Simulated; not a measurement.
# Field-gradient calculation of TiSi2

TiSi2 (Fddd, 6 atoms in the cell), computed with DFT, revPBE, plane waves, PAW, Ueff = 5 eV on Ti d, no spin polarisation.

The structure derives from an entry of the Crystallography Open Database. Figures and captions count atoms from 1; the log counts them from 0 in places.

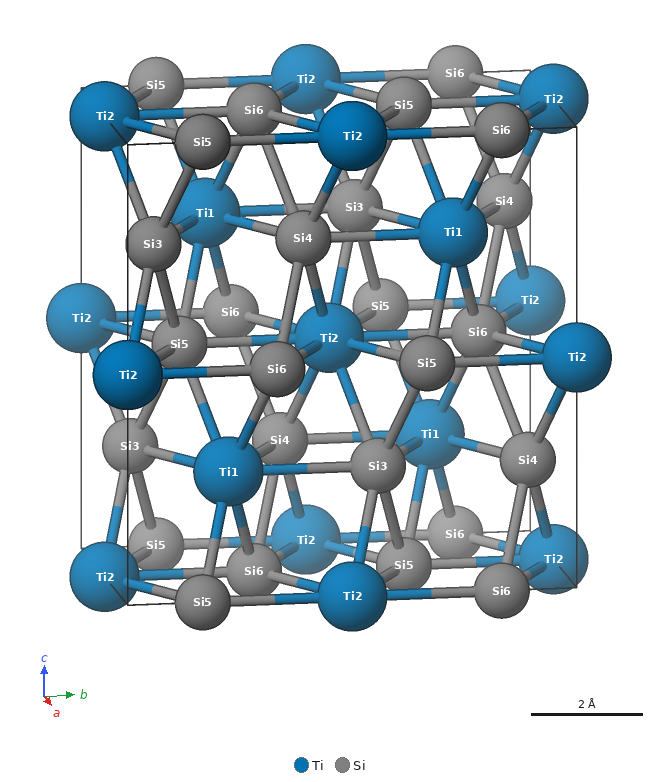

**Figure 1.** The input geometry (ball-and-stick view of the cell 4 times as large as that of the calculation, set on its symmetry axes, seen slightly off an axis; atoms are numbered from 1 in the order of the input).

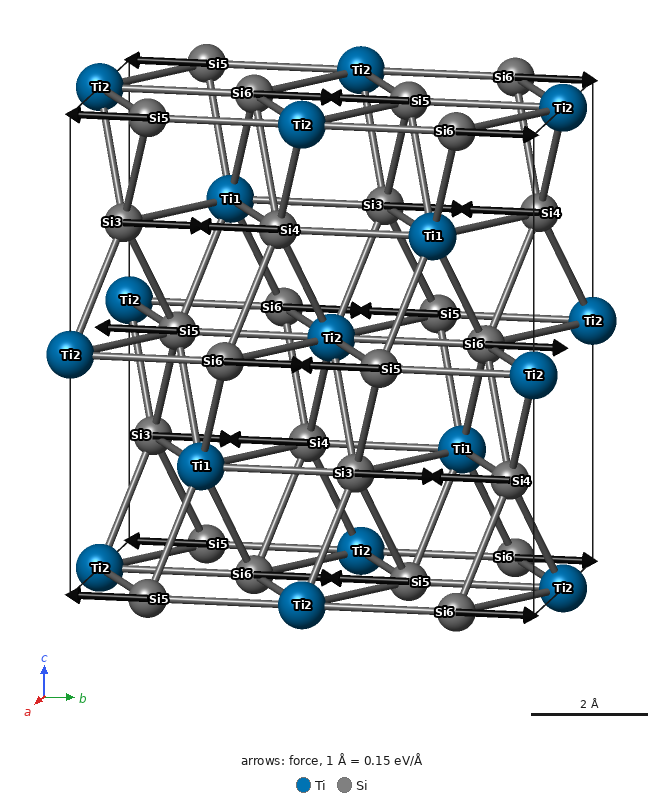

**Figure 2.** Forces on the atoms as black arrows (ball-and-stick view of the cell 4 times as large as that of the calculation, set on its symmetry axes, seen slightly off an axis; atoms are numbered from 1 in the order of the input). The largest act on all 4 Si atoms (0.22 eV/Å). The geometry is not a stationary point of this energy.

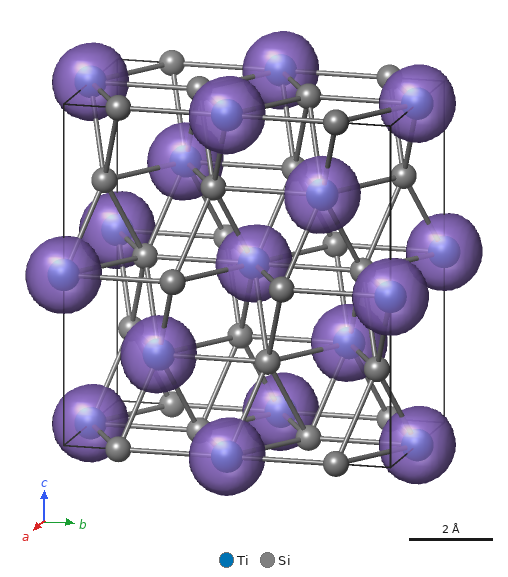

**Figure 3.** Isosurface of the valence charge density (pseudo) at 0.5 e/Å³ (purple), seen slightly off an axis. Sticks mark near contacts. The outline is the cell set on symmetry axes. At this value the density breaks into separate islands; it holds about 45 % of the electrons treated as valence (semicore included). It is pinched off along the Ti–Si (2.54 Å), Si–Si (2.54 Å) and Ti–Si (2.74 Å) contacts. On the grid the lowest density along these lines, outside the cores, is 0.34 e/Å³ (Ti–Si, 2.54 Å), 0.39 e/Å³ (Si–Si, 2.54 Å) and 0.24 e/Å³ (Ti–Si, 2.74 Å). Core electrons are frozen (PAW), so the fields are smoothed inside the atomic spheres.

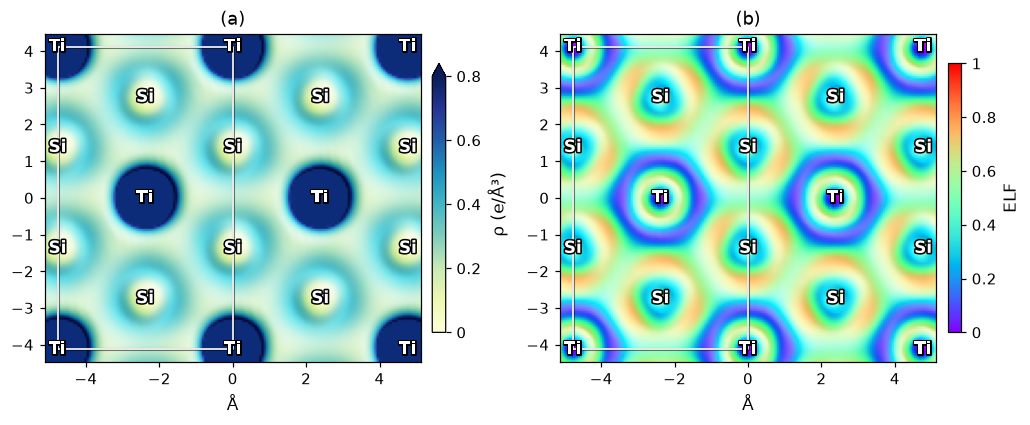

**Figure 4.** (a) valence electron density; (b) ELF on the (001) plane of the conventional cell. Atoms in the plane: Ti and Si. Ti–Si (2.75 Å): the density is about 0.26 e/Å³ at the midpoint; the ELF is about 0.40 at the midpoint. Away from the nuclei the density in this plane falls to 0.2 e/Å³ at its lowest. The strong features right at Ti lie inside the PAW spheres (semicore, d or f shells) and say nothing about bonding.

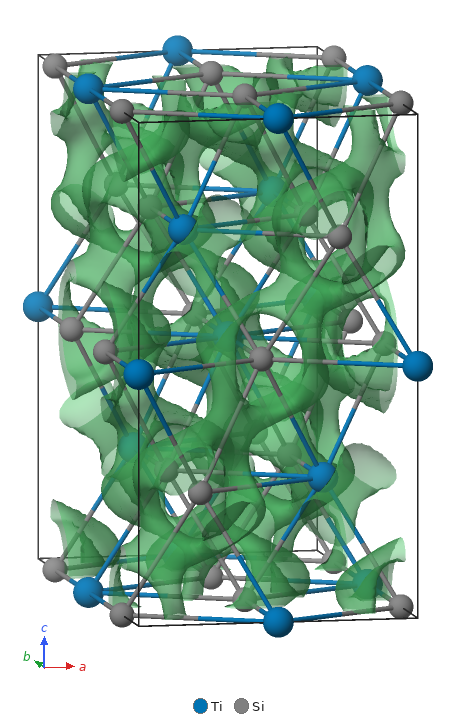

**Figure 5.** Isosurface of the electron localisation function at 0.7 (green), seen slightly off an axis. Only the valence region is drawn (cores and ρ < 0.01 e/Å³ removed). Sticks mark near contacts. The outline is the cell set on symmetry axes. Along the contacts the grid gives the following. Ti–Si (2.54 Å): the ELF is about 0.40 at the midpoint.

The input that produced these results follows, with the program's output.

### Input file
```yaml
crystal:
  lattice:
    - [0.0, 4.118, 4.2615]
    - [2.3865, 0.0, 4.2615]
    - [2.3865, 4.118, 0.0]
  atoms:
    - { symbol: Ti, position: [0.75, 0.75, 0.75] }
    - { symbol: Ti, position: [0.5, 0.5, 0.5] }
    - { symbol: Si, position: [0.083, 0.417, 0.083] }
    - { symbol: Si, position: [0.417, 0.083, 0.417] }
    - { symbol: Si, position: [0.167, 0.833, 0.167] }
    - { symbol: Si, position: [0.833, 0.167, 0.833] }
kpoints:
  mp_grid: { grid: [13, 13, 13] }
scf:
  occupations: { method: fermi_dirac, width: 0.05 }
hamiltonian:
  xc: revpbe
  pseudopotentials: { kind: paw }
  hubbard: { sites: [{ species: Ti, l: d, u_eff: 5.0 }], double_counting: amf }
output:
  forces: true
  stress: true
  populations: true
  efg: { quadrupole_moments_barn: { Ti: 0.247 }, contact_densities: true }
  write_density: true
  write_potential: true
  elf: true
  volumetric_format: npy
```

Run as:
```bash
dft run input.yaml --threads 1 --pin off --max-ram 3072MiB --backend cpu --events-out ev --progress --plain --runs-dir out
```

### Output
```
Ti: projections on atomic orbitals take those of the free atom [Ne] 3s2 3p6 3d2 4s2, of charge +0.00 (hamiltonian.pseudopotentials.projection_atoms); the dataset's partial waves leave at most 4.1e-7 of an orbital's norm unspanned inside its sphere
Si: projections on atomic orbitals take those of the free atom [Ne] 3s2 3p2, of charge +0.00 (hamiltonian.pseudopotentials.projection_atoms); the dataset's partial waves leave at most 6.1e-8 of an orbital's norm unspanned inside its sphere
Engine: dft, x86_64-unknown-linux-gnu
Pseudopotentials: kind: paw
Pseudopotential: Ti, paw, valence charge 12, recommended cutoff 420 eV (normal), Ti.paw
Pseudopotential: Si, paw, valence charge 4, recommended cutoff 420 eV (normal), Si.paw
Functional definition: revPBE
  parameter kappa = 1.245
  parameter beta = 0.06672455060314922
  exchange = pbe_x(kappa = kappa, mu = beta*pi^2/3)
  correlation = pbe_c(beta = beta)
Crystal: 6 atoms, lattice volume = 83.761 Å³
Basis set: ecut = 420 eV, 1617 PW (Γ), exchange–correlation on 80×72×64 points (8 copies of the dense FFT grid, shifted against one another)
Bands: 26, of which v1, the nominal top of the filled ones, is band 20 counted from 1 (19 counted from 0)
Symmetry: 8 space group operations
Space group: Fddd (ITA 70), of the structure as read, at distance tolerance 4.4e-5 Å
k-points: 343 of 2197
Non-local potential: Ti, projectors of the file, l = 0: 3, l = 1: 2, l = 2: 3, l = 3: 1
Non-local potential: Si, projectors of the file, l = 0: 2, l = 1: 2, l = 2: 2
PAW form: soft (Blöchl's): semilocal exchange-correlation on the pseudo side does not see the compensation charge
PAW frozen core: Ti, regenerated for the run's functional, and the local potential with it (the file was generated under x = pbe(κ = 0.804, μ = 0.2195149727645171), c = pbe(β = 0.06672455060314922))
PAW frozen core: Si, regenerated for the run's functional, and the local potential with it (the file was generated under x = pbe(κ = 0.804, μ = 0.2195149727645171), c = pbe(β = 0.06672455060314922))
PAW one-centre angular grid: Ti, 590 points (default); XC on 64 Gauss nodes
PAW one-centre angular grid: Si, 110 points (default); XC on 64 Gauss nodes
Initial density: superposition of atomic densities (chi_scale 0.1, normalization cell, long waves of neutral atoms under a Hubbard term (reshape's long-wave potential 0.00 eV rms, cloud 2.71 Å wide))
Initial wavefunctions: pseudopotential atomic-orbital guess
Functional: x = revpbe(κ = 1.245, μ = 0.2195149727645171), c = pbe(β = 0.06672455060314922)
SCF iter   1: F=—  HF=-7561.465359 eV  |F-HF|=—  |Δ(HF+E_count)|=         —  Δρ=3.84e-2  dr2=2.19e0  ethr=3.10e-3  ⟨swp⟩=6.3  Hψ=44484  notcnv=0  defer=2
preconditioner: auto → Kerker (q_TF=auto, 2.412 Å⁻¹)  [metal: Δε(μ)=0.000 eV  Ē_g=6.301 eV  σ=0.050 eV  W_gap=0.00  n_scr=16 (ndim 8)  ℏωp=19.9 eV  f_vac=0.000  D(μ)=2.03/eV (n_scr^D=12)]
SCF iter   2: F=—  HF=-7561.108364 eV  |F-HF|=—  |Δ(HF+E_count)|=   3.57e-1  Δρ=2.42e-2  dr2=6.21e-1  ethr=3.10e-3  ⟨swp⟩=2.0  Hψ=13539  notcnv=0  defer=54
SCF iter   3: F=—  HF=-7560.955439 eV  |F-HF|=—  |Δ(HF+E_count)|=   1.53e-1  Δρ=1.15e-2  dr2=1.77e-1  ethr=1.55e-3  ⟨swp⟩=3.2  Hψ=17890  notcnv=0  defer=55
SCF iter   4: F=—  HF=-7560.929278 eV  |F-HF|=—  |Δ(HF+E_count)|=   2.62e-2  Δρ=3.30e-3  dr2=6.73e-3  ethr=4.42e-4  ⟨swp⟩=2.8  Hψ=14515  notcnv=0  defer=55
SCF iter   5: F=—  HF=-7560.933448 eV  |F-HF|=—  |Δ(HF+E_count)|=   4.17e-3  Δρ=1.05e-3  dr2=3.32e-4  ethr=1.68e-5  ⟨swp⟩=2.5  Hψ=16848  notcnv=0  defer=82
SCF iter   6: F=—  HF=-7560.935066 eV  |F-HF|=—  |Δ(HF+E_count)|=   1.62e-3  Δρ=2.29e-4  dr2=2.48e-5  ethr=8.30e-7  ⟨swp⟩=2.1  Hψ=14893  notcnv=0  defer=83
SCF iter   7: F=—  HF=-7560.935117 eV  |F-HF|=—  |Δ(HF+E_count)|=   5.10e-5  Δρ=8.16e-5  dr2=2.22e-6  ethr=6.20e-8  ⟨swp⟩=2.0  Hψ=13094  notcnv=0  defer=83
SCF iter   8: F=—  HF=-7560.935127 eV  |F-HF|=—  |Δ(HF+E_count)|=   1.01e-5  Δρ=2.68e-5  dr2=2.22e-7  ethr=5.54e-9  ⟨swp⟩=2.0  Hψ=12941  notcnv=0  defer=82
SCF iter   9: F=-7560.935129 eV  HF=-7560.935129 eV  |F-HF|=1.69e-8  |Δ(HF+E_count)|=   1.20e-6  Δρ=8.87e-6  dr2=4.32e-8  ethr=2.50e-10  ⟨swp⟩=11.0  Hψ=60726  notcnv=0
SCF 1 converged in 9 iterations: F = -7560.935129 eV  dr2 = 4.32e-8
  Residual-converged pass: ⟨swp⟩=1.0  Hψ=10291  notcnv=0  max |occ|·‖R‖ = 7.1e-9 eV (tolerance 1.0e-8 eV)  dr2=4.32e-8  dr2_onsite=3.68e-8  max |Δocc| = 4.4e-10
  greatest PAW one-centre occupation: 0.999 electrons in one spin orbital (limit 2), on the Ti atom at site 1 (counted from 0), in its partial waves of l = 0
SCF converged after 9 iterations
Free energy (F): -7560.935129 eV
Harris-Foulkes:  -7560.935129 eV  (|F-HF|=1.69e-8)
Internal energy: -7560.921593 eV  (E = F + TS)
E sigma→0 (E₀):  -7560.928361 eV
Entropy (-TS):   -0.013536 eV (-2.256 meV/atom)
Fermi energy:    12.795656 eV
--- Per-component energies (eV) ---
  E_band       = -209.936952
  E_kinetic    = 720.434865
  E_local      = -2025.689897  (includes V_loc(G=0)·N_el)
  E_nonlocal   = 113.932207
  E_hartree    = 887.004936
  E_xc         = -424.103878
  E_vxc        = -441.476573  (∫ρ·V_xc dr)
  E_hubbard    = -0.198615  (on-site DFT+U / exact-exchange correction)
  E_vhub       = -0.397277  (the Hubbard potential's part of the band-sum identity)
  E_paw        = -4160.800713  (= ΣΔE_a)
  E_vpaw       = -350.745448  (= ΣTr[D̂ρ^β])
  E_aug_tail   = 0.000242  (compensation charges beyond the density's cutoff)
  E_ewald      = -2671.349290
  E_core_change = -0.151451  (= ΣΔE_core)
  E_smearing   = -0.013536  (= −TS)
  E_closure    = -0.000000  (closes the sum)
  Σ components = -7560.935129   (vs F -7560.935129, Δ=0.00e0)
DFT+U double counting: amf (around mean field; hamiltonian.hubbard.double_counting)
--- Forces (eV/Å), atoms counted from 1 ---
  atom   1  Ti     0.00000000     0.00000000     0.00000000
  atom   2  Ti    -0.00000000     0.00000000     0.00000000
  atom   3  Si     0.00000000     0.22135890     0.00000000
  atom   4  Si     0.00000000    -0.22135890     0.00000000
  atom   5  Si     0.00000000    -0.22135890     0.00000000
  atom   6  Si     0.00000000     0.22135890     0.00000000
  max |Σ_I F_I| component: 0.00e0 eV/Å
--- Stress (GPa, compression-positive) ---
        5.246248       0.000000       0.000000
        0.000000       5.832756       0.000000
        0.000000       0.000000       2.405586
  P = ⅓ Tr σ = 4.4949 GPa (44.949 kbar)
--- PAW observables at the nuclei: V_zz in 10²¹ V/m², potentials from the cell's mean, atoms counted from 1 ---
  atom   1  Ti V_zz =    +2.165152   η = 0.2750   by run symmetry: allowed   C_q = +12.9312 MHz
            electrostatic potential = -2531.960893 V   contact ρ = 56811.670228 e/Å³
  atom   2  Ti V_zz =    +2.165152   η = 0.2750   by run symmetry: allowed   C_q = +12.9312 MHz
            electrostatic potential = -2531.960893 V   contact ρ = 56811.670228 e/Å³
  atom   3  Si V_zz =    -3.354332   η = 0.3225   by run symmetry: allowed
            electrostatic potential = -1364.521616 V   contact ρ = 12822.218330 e/Å³
  atom   4  Si V_zz =    -3.354332   η = 0.3225   by run symmetry: allowed
            electrostatic potential = -1364.521616 V   contact ρ = 12822.218330 e/Å³
  atom   5  Si V_zz =    -3.354332   η = 0.3225   by run symmetry: allowed
            electrostatic potential = -1364.521616 V   contact ρ = 12822.218330 e/Å³
  atom   6  Si V_zz =    -3.354332   η = 0.3225   by run symmetry: allowed
            electrostatic potential = -1364.521616 V   contact ρ = 12822.218330 e/Å³
--- Band table (eV; the first three rows and the last of 343) ---
  k-point 0: bands = ["-43.5340", "-43.5052", "-19.9236", "-19.8465", "-19.8101", "-19.7658", "-19.7507", "-19.7186", "0.1483", "5.9838", "6.9902", "7.3678", "7.9808", "8.7936", "8.8842", "10.1032", "10.6128", "10.7896", "11.0112", "11.0729", "11.7805", "15.0836", "15.8599", "16.1287", "16.1905", "16.1970"]
  k-point 1: bands = ["-43.5336", "-43.5056", "-19.9230", "-19.8479", "-19.8097", "-19.7657", "-19.7508", "-19.7190", "0.2113", "5.8993", "6.7119", "7.2504", "8.1471", "8.8594", "9.0267", "10.1889", "10.3296", "10.7516", "11.1012", "11.3423", "11.7669", "15.0102", "15.8601", "15.9976", "16.0354", "16.2522"]
  k-point 2: bands = ["-43.5327", "-43.5065", "-19.9214", "-19.8516", "-19.8092", "-19.7651", "-19.7511", "-19.7202", "0.3984", "5.6851", "6.1074", "7.1357", "8.1901", "8.9316", "9.4163", "9.9773", "10.4783", "10.8133", "11.2264", "11.6252", "11.8800", "14.7842", "15.6799", "15.7330", "15.9095", "16.1393"]
  k-point 342: bands = ["-43.5197", "-43.5193", "-19.8826", "-19.8822", "-19.7879", "-19.7870", "-19.7442", "-19.7426", "2.1321", "2.1397", "6.9129", "7.4862", "8.0691", "8.7668", "9.7541", "9.9403", "10.9710", "11.0317", "11.5399", "11.5416", "13.7516", "13.7736", "15.4873", "15.8801", "16.0475", "16.1150"]
Occupation matrices written to [file]
--- Löwdin populations: 6 sites ---
  site symbol       q [e]
     0     Ti     11.6179
     1     Ti     11.6179
     2     Si      4.0811
     3     Si      4.0811
     4     Si      4.0811
     5     Si      4.0811
  spilling = 0.010997 (of n_electrons = 40.000000)
```

### File populations.tsv
```
# site	symbol	l	j	q
# orbitals = lowdin
# n_electrons = 40.000000
# spilling = 0.010997
# projection_atom_Ti: [Ne] 3s2 3p6 3d2 4s2
# projection_atom_Si: [Ne] 3s2 3p2
0	Ti	0_3S	-	1.881686
0	Ti	0_4S	-	0.504928
0	Ti	1_3P	-	5.987747
0	Ti	2_3D	-	3.243578
1	Ti	0_3S	-	1.881686
1	Ti	0_4S	-	0.504928
1	Ti	1_3P	-	5.987747
1	Ti	2_3D	-	3.243578
2	Si	0_3S	-	1.280246
2	Si	1_3P	-	2.800810
3	Si	0_3S	-	1.280246
3	Si	1_3P	-	2.800810
4	Si	0_3S	-	1.280246
4	Si	1_3P	-	2.800810
5	Si	0_3S	-	1.280246
5	Si	1_3P	-	2.800810
```

### File rho_z.tsv
```
# z_ang	rho[e/angstrom^3]
# format = dft-planar-average/11
# lattice	0.000000000	4.118000000	4.261500000
# lattice	2.386500000	0.000000000	4.261500000
# lattice	2.386500000	4.118000000	0.000000000
# sites	6
# site	22	3.579750000	6.177000000	6.392250000
# site	22	2.386500000	4.118000000	4.261500000
# site	14	1.193250000	0.683588000	2.130750000
# site	14	1.193250000	3.434412000	2.130750000
# site	14	2.386500000	1.375412000	4.261500000
# site	14	2.386500000	6.860588000	4.261500000
0.000000	2.984658e-1
0.148736	2.909843e-1
0.297472	2.852893e-1
0.446208	2.814608e-1
0.594944	2.800693e-1
0.743680	2.814608e-1
0.892415	2.852893e-1
1.041151	2.909843e-1
1.189887	2.984658e-1
1.338623	3.108627e-1
1.487359	3.368134e-1
1.636095	3.853984e-1
1.784831	4.573957e-1
1.933567	5.413944e-1
2.082303	6.186662e-1
2.231039	6.732284e-1
2.379774	6.975191e-1
2.528510	6.928953e-1
2.677246	6.695556e-1
2.825982	6.441834e-1
2.974718	6.333357e-1
3.123454	6.441834e-1
3.272190	6.695556e-1
3.420926	6.928953e-1
3.569662	6.975191e-1
3.718398	6.732284e-1
3.867134	6.186662e-1
4.015869	5.413944e-1
4.164605	4.573957e-1
4.313341	3.853984e-1
4.462077	3.368134e-1
4.610813	3.108627e-1
```

### Summary

| quantity | value |
| --- | --- |
| outcome | converged |
| space group (tolerance 0.01 Å) | Fddd (70) |
| electrons treated | 40 |
| free energy | −7560.9351 eV |
| Fermi energy | 12.796 eV |
| pressure | 4.49 GPa |
| field gradient V_zz (10²¹ V/m²) | Ti 2.17, Ti 2.17, Si −3.35, Si −3.35, Si −3.35, Si −3.35 |
| largest force (length of the vector) | 0.221 eV/Å |
| hardware | 1 thread of Intel Xeon (Sapphire Rapids), 64 GiB of memory available, shared host |
| wall time | 68 s |
| peak memory | 1.5 GiB |

Settings chosen away from the usual ones: hamiltonian.xc = "revpbe", hamiltonian.hubbard = {"sites": [{"species": "Ti", "l": "d", "u_eff": 5.0}], "double_counting": "amf"}.
